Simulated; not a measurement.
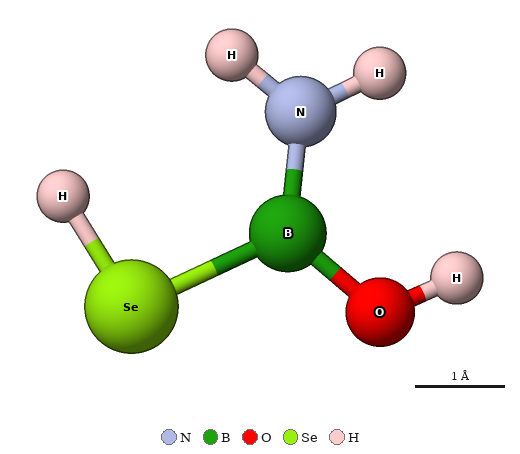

Fig. 1: The structure as given in the input (ball-and-stick view, seen at a tilt). Bond lengths as drawn: B–N 1.40 Å, B–O 1.37 Å, B–Se 1.97 Å, H–N 1.00 to 1.01 Å, H–O 0.96 Å and H–Se 1.47 Å.

## Run report: BNH4SeO, molecular dynamics

System: BNH4SeO.
Method: RKS r2SCAN-rvv10/def2-SVP.

The geometry comes from this level: PBE0-D4/def2-TZVP.

## Output
```
Functional definition: r2SCAN+rVV10
  name "r2SCAN+rVV10"
  cite "Furness, Kaplan, Ning, Perdew & Sun, J. Phys. Chem. Lett. 11, 8208 (2020) doi:10.1021/acs.jpclett.0c02405"
  cite "Furness, Kaplan, Ning, Perdew & Sun, J. Phys. Chem. Lett. 11, 9248 (2020) doi:10.1021/acs.jpclett.0c03077"
  cite "Vydrov & Van Voorhis, J. Chem. Phys. 133, 244103 (2010) doi:10.1063/1.3521275"
  cite "Sabatini, Gorni & de Gironcoli, Phys. Rev. B 87, 041108(R) (2013) doi:10.1103/PhysRevB.87.041108"
  cite "Ning et al., Phys. Rev. B 106, 075422 (2022) doi:10.1103/PhysRevB.106.075422"
  parent "r2scan"
  parameter k0 = 0.174
  parameter k1 = 0.065
  parameter a1 = 4.9479
  exchange = r2scan_x(k0 = k0, k1 = k1, a1 = a1)
  correlation = r2scan_c + rvv10(11.95, 0.0093)
1047 factors; their error is unknown
mean field evaluation 1: about -69606.7484 eV, gradient 6.7e1 eV
mean field evaluation 2: about -69594.7386 eV, gradient 9.9e1 eV
mean field evaluation 4: about -69615.3610 eV, gradient 3.6e0 eV
mean field evaluation 8: about -69615.2727 eV, gradient 1.7e-1 eV
mean field evaluation 16: about -69615.2728 eV, gradient 4.7e-5 eV
mean field -69615.27277548 eV, -2558.3140875724 hartree, gradient 4.7e-5 eV, S^2 0.000000; 0 other end points of the search recorded, 0 dependent functions left out
the calculation of the forces begins
reference -69615.27278397 eV, -2558.3140878841 hartree; 29, 29 occupied and 65, 65 virtual orbitals, 1047 factors
md step     0: t =     0.00 fs  T =  1312.5 K  F+E_penalty+E_count = -69615.27277548 eV  E_kin = 1.357230 eV  (27 SCF iters)
these checks for a lower state are left out or cut short: starts, cluster_reference, orbital_swaps, neighbouring_geometries, increment
1047 factors; their error is unknown
mean field -69615.14997135 eV, -2558.3095746038 hartree, gradient 1.6e-5 eV, S^2 0.000000; 0 other end points of the search recorded, 0 dependent functions left out
the calculation of the forces begins
reference -69615.14997987 eV, -2558.3095749169 hartree; 29, 29 occupied and 65, 65 virtual orbitals, 1047 factors
md step     1: t =     2.00 fs  T =  1315.2 K  F+E_penalty+E_count = -69615.14997135 eV  E_kin = 1.359971 eV  (29 SCF iters)
[... from here on the SCF iterations and repeated set-up lines of each step are left out, up to the last step ...]
md step     2: t =     4.00 fs  T =  1178.9 K  F+E_penalty+E_count = -69614.99820403 eV  E_kin = 1.219057 eV  (28 SCF iters)
md step     3: t =     6.00 fs  T =   983.4 K  F+E_penalty+E_count = -69614.85791266 eV  E_kin = 1.016909 eV  (29 SCF iters)
md step     4: t =     8.00 fs  T =   825.6 K  F+E_penalty+E_count = -69614.75947743 eV  E_kin = 0.853782 eV  (30 SCF iters)
md step     5: t =    10.00 fs  T =   663.0 K  F+E_penalty+E_count = -69614.55227194 eV  E_kin = 0.685553 eV  (29 SCF iters)
md step     6: t =    12.00 fs  T =   612.5 K  F+E_penalty+E_count = -69614.47389883 eV  E_kin = 0.633369 eV  (30 SCF iters)
md step     7: t =    14.00 fs  T =   465.4 K  F+E_penalty+E_count = -69614.30919189 eV  E_kin = 0.481213 eV  (28 SCF iters)
md step     8: t =    16.00 fs  T =   485.4 K  F+E_penalty+E_count = -69614.30797390 eV  E_kin = 0.501989 eV  (30 SCF iters)
md step     9: t =    18.00 fs  T =   615.0 K  F+E_penalty+E_count = -69614.25805248 eV  E_kin = 0.635983 eV  (30 SCF iters)
md step    10: t =    20.00 fs  T =   849.1 K  F+E_penalty+E_count = -69614.31325490 eV  E_kin = 0.878083 eV  (30 SCF iters)
md step    11: t =    22.00 fs  T =   963.3 K  F+E_penalty+E_count = -69614.32130931 eV  E_kin = 0.996080 eV  (29 SCF iters)
md step    12: t =    24.00 fs  T =  1156.1 K  F+E_penalty+E_count = -69614.56562476 eV  E_kin = 1.195483 eV  (30 SCF iters)
md step    13: t =    26.00 fs  T =  1077.2 K  F+E_penalty+E_count = -69614.54974882 eV  E_kin = 1.113893 eV  (30 SCF iters)
md step    14: t =    28.00 fs  T =  1011.1 K  F+E_penalty+E_count = -69614.53834771 eV  E_kin = 1.045601 eV  (29 SCF iters)
md step    15: t =    30.00 fs  T =   975.1 K  F+E_penalty+E_count = -69614.40528883 eV  E_kin = 1.008341 eV  (30 SCF iters)
md step    16: t =    32.00 fs  T =  1145.2 K  F+E_penalty+E_count = -69614.69556217 eV  E_kin = 1.184197 eV  (29 SCF iters)
md step    17: t =    34.00 fs  T =  1156.7 K  F+E_penalty+E_count = -69614.84945185 eV  E_kin = 1.196095 eV  (30 SCF iters)
md step    18: t =    36.00 fs  T =  1060.7 K  F+E_penalty+E_count = -69614.82678403 eV  E_kin = 1.096805 eV  (27 SCF iters)
md step    19: t =    38.00 fs  T =   950.8 K  F+E_penalty+E_count = -69614.62779496 eV  E_kin = 0.983180 eV  (30 SCF iters)
md step    20: t =    40.00 fs  T =   687.1 K  F+E_penalty+E_count = -69614.50333704 eV  E_kin = 0.710537 eV  (29 SCF iters)
md step    21: t =    42.00 fs  T =   581.6 K  F+E_penalty+E_count = -69614.39618547 eV  E_kin = 0.601410 eV  (29 SCF iters)
md step    22: t =    44.00 fs  T =   705.4 K  F+E_penalty+E_count = -69614.42656425 eV  E_kin = 0.729471 eV  (29 SCF iters)
md step    23: t =    46.00 fs  T =   666.0 K  F+E_penalty+E_count = -69614.52003414 eV  E_kin = 0.688698 eV  (30 SCF iters)
md step    24: t =    48.00 fs  T =   688.2 K  F+E_penalty+E_count = -69614.54935386 eV  E_kin = 0.711685 eV  (28 SCF iters)
md step    25: t =    50.00 fs  T =   793.4 K  F+E_penalty+E_count = -69614.59788427 eV  E_kin = 0.820398 eV  (29 SCF iters)
md step    26: t =    52.00 fs  T =   859.4 K  F+E_penalty+E_count = -69614.58083108 eV  E_kin = 0.888708 eV  (29 SCF iters)
md step    27: t =    54.00 fs  T =   929.0 K  F+E_penalty+E_count = -69614.62408364 eV  E_kin = 0.960689 eV  (30 SCF iters)
md step    28: t =    56.00 fs  T =  1158.1 K  F+E_penalty+E_count = -69614.71572764 eV  E_kin = 1.197549 eV  (28 SCF iters)
md step    29: t =    58.00 fs  T =  1306.2 K  F+E_penalty+E_count = -69614.84504037 eV  E_kin = 1.350700 eV  (30 SCF iters)
these checks for a lower state are left out or cut short: starts, cluster_reference, orbital_swaps, neighbouring_geometries, increment
1047 factors; their error is unknown
mean field -69614.70010256 eV, -2558.2930422306 hartree, gradient 2.6e-5 eV, S^2 0.000000; 0 other end points of the search recorded, 0 dependent functions left out
the calculation of the forces begins
reference -69614.70011090 eV, -2558.2930425369 hartree; 29, 29 occupied and 65, 65 virtual orbitals, 1047 factors
1047 factors; their error is unknown
mean field evaluation 256: about -69614.7001 eV, gradient 1.4e-2 eV
mean field -69614.70010256 eV, -2558.2930422306 hartree, gradient 2.6e-5 eV, S^2 0.000000; 1 other end points of the search recorded, 0 dependent functions left out
the calculation of the forces begins
reference -69614.70011090 eV, -2558.2930425369 hartree; 29, 29 occupied and 65, 65 virtual orbitals, 1047 factors
md step    30: t =    60.00 fs  T =  1198.0 K  F+E_penalty+E_count = -69614.70010256 eV  E_kin = 1.238838 eV  (28 SCF iters)
```

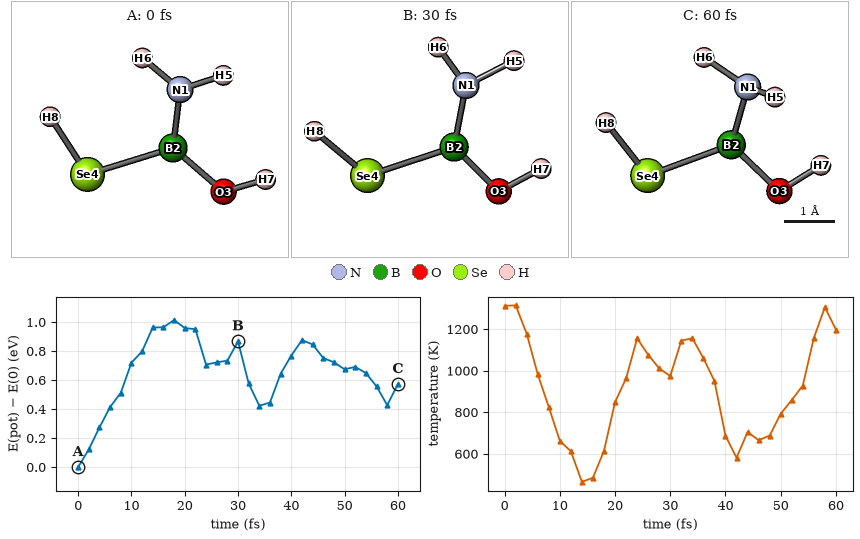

Fig. 2: Frames of the molecular dynamics (ball-and-stick, seen at a tilt) above the curves, on which the letters mark them. The trajectory kept here has 31 frames over 60 fs. The temperature starts at 1312 K, ranges from 465 to 1315 K and averages 929 K over the second half. The potential energy ends 0.573 eV above its first value. After an unweighted best fit of the last frame on the first, the root-mean-square displacement is 0.24 Å, and H5 has moved furthest (0.45 Å).

```
Total energy: -69614.70011090 eV, -2558.2930425369 hartree
Atom 0 at    -0.638149     1.072089     0.086608 Å, force    -1.971721    -4.957292    -2.064857 eV/Å
Atom 1 at     0.226661    -0.081591    -0.166124 Å, force     0.148141     0.646043     0.447555 eV/Å
Atom 2 at     1.549670     0.130336    -0.418179 Å, force     0.062249     2.314288    -0.691193 eV/Å
Atom 3 at    -0.095714    -2.023124    -0.118721 Å, force    -1.384661     0.304838     0.319250 eV/Å
Atom 4 at    -0.240695     1.755417     0.644451 Å, force     0.346403     1.924879     1.680784 eV/Å
Atom 5 at    -1.614994     0.692265     0.247070 Å, force     1.396535     1.632495     0.283047 eV/Å
Atom 6 at     1.548499     1.109926    -0.656862 Å, force     0.685552    -1.604669     0.312326 eV/Å
Atom 7 at    -1.498652    -1.876284     0.429889 Å, force     0.717500    -0.260582    -0.286912 eV/Å
Dipole moment:    -0.294280     0.573008     0.195299 e Å
```

## Trajectory as extended XYZ (Å, eV, eV/Å), 12 of the 31 frames kept, from step=0 to step=30
```
8
Properties=species:S:1:pos:R:3:forces:R:3 step=0 time_fs=0.0 energy=-69615.27278 temperature=1312.5
N    -0.4095    0.8977    0.0447    0.0578  -0.1534  -0.0080
B     0.3590   -0.2751   -0.0329    0.1495  -0.1026  -0.0108
O     1.7236   -0.2935   -0.0990   -0.0259  -0.2888  -0.0089
Se   -0.4547   -2.0744   -0.0566    0.0365  -0.0910  -0.0048
H    -0.0095    1.8203    0.0573    0.1369   0.3359   0.0052
H    -1.4112    0.8933    0.0929   -0.3771   0.0315   0.0191
H     2.1349    0.5732   -0.0883    0.0790   0.2422   0.0047
H    -1.8403   -1.5986    0.0261   -0.0566   0.0263   0.0036
8
Properties=species:S:1:pos:R:3:forces:R:3 step=3 time_fs=6.0 energy=-69614.85791 temperature=983.4
N    -0.4543    0.9981    0.1230    1.1463  -0.1999  -1.1402
B     0.3860   -0.2019   -0.0274   -3.5272   0.5166   0.3733
O     1.6820   -0.2575   -0.0976    4.1840   1.0486  -0.3197
Se   -0.4330   -2.1082   -0.0550   -0.0621   1.1758   0.1542
H    -0.1519    1.8706   -0.3738   -0.0306  -0.9860   0.7670
H    -1.4313    0.8751   -0.1059   -0.2906  -0.1529   0.1450
H     2.3333    0.5111   -0.1265   -1.7832  -1.2967   0.1149
H    -1.8321   -1.6668    0.2041    0.3634  -0.1055  -0.0944
8
Properties=species:S:1:pos:R:3:forces:R:3 step=5 time_fs=10.0 energy=-69614.55227 temperature=663.0
N    -0.4761    1.0632    0.1508   -0.7384  -1.9298  -1.3593
B     0.3560   -0.1506   -0.0300   -1.1607  -0.3974   0.4112
O     1.6857   -0.2339   -0.1007   -0.8541  -2.0930   0.0359
Se   -0.4169   -2.1218   -0.0572    0.8422   1.5853  -0.0083
H    -0.2838    1.7604   -0.5524    1.0846   0.8739  -0.0631
H    -1.4265    0.8451   -0.2145    0.2989  -0.2373   1.0136
H     2.3253    0.4213   -0.1984    1.2735   2.1790  -0.1538
H    -1.7342   -1.6236    0.2522   -0.7460   0.0193   0.1237
8
Properties=species:S:1:pos:R:3:forces:R:3 step=8 time_fs=16.0 energy=-69614.30797 temperature=485.4
N    -0.5040    1.1228    0.1512   -0.7969  -2.3969  -0.8832
B     0.2799   -0.0808   -0.0355    2.6676  -2.0375   0.5786
O     1.6807   -0.2089   -0.1092   -1.3850   0.3409  -0.3111
Se   -0.3919   -2.1236   -0.0641   -0.9925   2.8495   0.5389
H    -0.2649    1.6854   -0.6504    0.2105   1.0290  -0.3274
H    -1.4295    0.7243   -0.1199    0.1310   0.9595   0.5152
H     2.2770    0.5337   -0.2863   -0.4935   0.1877   0.2071
H    -1.7200   -1.5064    0.3849    0.6588  -0.9322  -0.3180
8
Properties=species:S:1:pos:R:3:forces:R:3 step=11 time_fs=22.0 energy=-69614.32131 temperature=963.3
N    -0.5386    1.1218    0.1200    2.0199  -0.6076  -1.4547
B     0.2792   -0.0573   -0.0210    0.5374  -2.9136   0.4883
O     1.6532   -0.1934   -0.1313   -0.4866   3.5299  -0.9009
Se   -0.3553   -2.1063   -0.0703    1.3237   1.5803  -0.1794
H    -0.1560    1.7831   -0.6312   -1.5746  -0.6140   1.3860
H    -1.5149    0.8318    0.0871   -0.1186   0.8460  -0.4921
H     1.9592    0.7509   -0.3687    0.0954  -1.9280   0.6529
H    -1.6076   -1.6398    0.3627   -1.7965   0.1070   0.5000
8
Properties=species:S:1:pos:R:3:forces:R:3 step=14 time_fs=28.0 energy=-69614.53835 temperature=1011.1
N    -0.5542    1.0706    0.0635    0.1295   1.2616  -0.7399
B     0.2939   -0.0800    0.0213   -3.0067  -2.3909  -0.1240
O     1.6061   -0.1552   -0.1673    1.2490   3.1729  -0.5829
Se   -0.3108   -2.0855   -0.0865   -1.6606   1.4291   1.0269
H    -0.3150    1.9593   -0.4268    0.5171  -0.8585   0.6215
H    -1.5716    1.1473    0.1157    0.3039  -1.0170   0.2317
H     1.7641    0.8202   -0.3531    1.0132  -1.3725   0.1970
H    -1.7611   -1.8894    0.4675    1.4545  -0.2246  -0.6303
8
Properties=species:S:1:pos:R:3:forces:R:3 step=16 time_fs=32.0 energy=-69614.69556 temperature=1145.2
N    -0.5742    1.0433    0.0212    1.1908   1.8931  -0.3005
B     0.2750   -0.1121    0.0538   -2.3144  -0.9011  -0.7631
O     1.5916   -0.1114   -0.2034    0.5446   0.2978   0.2292
Se   -0.2844   -2.0723   -0.0958   -1.0535   0.5158   0.7977
H    -0.2773    2.0283   -0.2251    0.6119  -1.6205   0.3772
H    -1.5506    1.2232    0.1313   -0.9139  -1.2241   0.3165
H     1.8123    0.8072   -0.3255    0.8801   0.7621  -0.2265
H    -1.7119   -2.0967    0.4596    1.0544   0.2770  -0.4304
8
Properties=species:S:1:pos:R:3:forces:R:3 step=19 time_fs=38.0 energy=-69614.62779 temperature=950.8
N    -0.6141    1.0250   -0.0247    3.2826   0.2238   0.5489
B     0.2061   -0.1652    0.0734    0.8532   2.0269  -1.7761
O     1.5763   -0.0484   -0.2608   -0.2353   0.4736   0.7481
Se   -0.2489   -2.0481   -0.1049    1.2395  -0.8051  -0.3201
H    -0.0502    1.9238    0.1084   -1.5295  -1.4995  -0.2220
H    -1.5615    1.0545    0.2375   -1.4022   0.2760   0.4534
H     2.0373    0.8313   -0.3141   -1.1677  -1.1719   0.1137
H    -1.5586   -2.3421    0.3821   -1.0405   0.4763   0.4540
8
Properties=species:S:1:pos:R:3:forces:R:3 step=22 time_fs=44.0 energy=-69614.42656 temperature=705.4
N    -0.6175    1.0079   -0.0387   -1.7543  -1.1802   1.0874
B     0.1706   -0.1539    0.0385    2.6322   0.8344  -2.0772
O     1.5573    0.0054   -0.3161   -0.8539  -0.6197   0.8993
Se   -0.2111   -2.0398   -0.1124   -0.6134  -1.5545   0.3155
H    -0.0534    1.7220    0.3626    0.0617   1.4916   0.3718
H    -1.5461    0.9177    0.4140    0.6472   0.5124  -0.4033
H     2.0558    0.8475   -0.3361   -1.0196  -0.4946   0.0698
H    -1.6098   -2.4343    0.3757    0.9001   1.0106  -0.2634
8
Properties=species:S:1:pos:R:3:forces:R:3 step=25 time_fs=50.0 energy=-69614.59788 temperature=793.4
N    -0.6009    1.0136   -0.0227   -1.6201   0.6045   1.3402
B     0.2283   -0.1114   -0.0400   -0.8413  -1.2191  -0.8504
O     1.5096    0.0377   -0.3472    2.0919  -0.4986   0.0380
Se   -0.1754   -2.0383   -0.1156    1.4887  -0.4231  -0.4737
H    -0.1487    1.6540    0.5948    1.0374   1.4828   0.1338
H    -1.4681    0.9668    0.5059   -0.6636  -0.6611  -0.5815
H     1.8742    0.9212   -0.4021   -0.1078   0.3743  -0.1249
H    -1.4786   -2.2793    0.3773   -1.3852   0.3403   0.5184
8
Properties=species:S:1:pos:R:3:forces:R:3 step=27 time_fs=54.0 energy=-69614.62408 temperature=929.0
N    -0.6079    1.0212    0.0109   -1.2802   1.7278   2.9459
B     0.2591   -0.0866   -0.1012   -4.1016  -1.7662   0.4262
O     1.4944    0.0619   -0.3691    5.0156   1.4347  -0.9433
Se   -0.1452   -2.0347   -0.1167   -1.2500  -0.3067   0.5058
H    -0.1510    1.6992    0.6962   -0.4796  -0.5722  -1.3768
H    -1.5388    0.9068    0.4850    0.9473  -0.2966  -1.0249
H     1.7388    1.0013   -0.4953    0.0475  -0.5802  -0.0412
H    -1.5614   -2.1249    0.4719    1.1011   0.3593  -0.4916
8
Properties=species:S:1:pos:R:3:forces:R:3 step=30 time_fs=60.0 energy=-69614.70010 temperature=1198.0
N    -0.6381    1.0721    0.0866   -1.9717  -4.9573  -2.0649
B     0.2267   -0.0816   -0.1661    0.1481   0.6460   0.4476
O     1.5497    0.1303   -0.4182    0.0622   2.3143  -0.6912
Se   -0.0957   -2.0231   -0.1187   -1.3847   0.3048   0.3192
H    -0.2407    1.7554    0.6445    0.3464   1.9249   1.6808
H    -1.6150    0.6923    0.2471    1.3965   1.6325   0.2830
H     1.5485    1.1099   -0.6569    0.6856  -1.6047   0.3123
H    -1.4987   -1.8763    0.4299    0.7175  -0.2606  -0.2869
```

This output came from the following input.

## Input
```yaml
crystal:
  periodic: [false, false, false]
  atoms:
    - {symbol: N, position_ang: [-0.409509, 0.897716, 0.044725]}
    - {symbol: B, position_ang: [0.358981, -0.275079, -0.032935]}
    - {symbol: O, position_ang: [1.723570, -0.293516, -0.099006]}
    - {symbol: Se, position_ang: [-0.454654, -2.074353, -0.056574]}
    - {symbol: H, position_ang: [-0.009537, 1.820335, 0.057322]}
    - {symbol: H, position_ang: [-1.411241, 0.893308, 0.092859]}
    - {symbol: H, position_ang: [2.134850, 0.573193, -0.088257]}
    - {symbol: H, position_ang: [-1.840260, -1.598605, 0.026066]}
basis:
  gaussian: {orbitals: def2-SVP}
hamiltonian: {xc: {name: r2SCAN}, dispersion: rvv10}
md: {timestep: 2 fs, n_steps: 30, ensemble: nvt_langevin, temperature: 1500, initial_velocities: maxwell_boltzmann, friction: 0.01, seed: 576}
```

Command:
```bash
dft run in.yaml --threads 2 --pin off --events-out ev --progress --plain --max-ram 4352MiB
```

## Results in brief

```tsv
quantity	value
outcome	finished
mean temperature over the second half	929 K
trajectory	30 steps, 60 fs
ensemble	nvt_langevin
temperature in the input	1500 K
time step	2 fs
potential energy (last step)	−69614.7001 eV
SCF solution under orbital rotations (last step)	stable
largest force (length of the vector) (last step)	5.721 eV/Å
dipole moment (last step)	3.23 D
hardware	2 threads of INTEL XEON PLATINUM @ 2.30GHz, 23 GiB of memory available, shared host
wall time	62 s (CPU time 2 min)
peak memory	0.18 GiB
```

So short a trajectory is not equilibrated. The logged temperature at the start can lie below the typed one, since it is counted over all degrees of freedom. The mean temperature stays far from the 1500 K of the thermostat over the second half: the run isn't equilibrated.

Hardware used: 2 threads of Intel Xeon Platinum 8581C. The machine was shared, and the program was a development build.
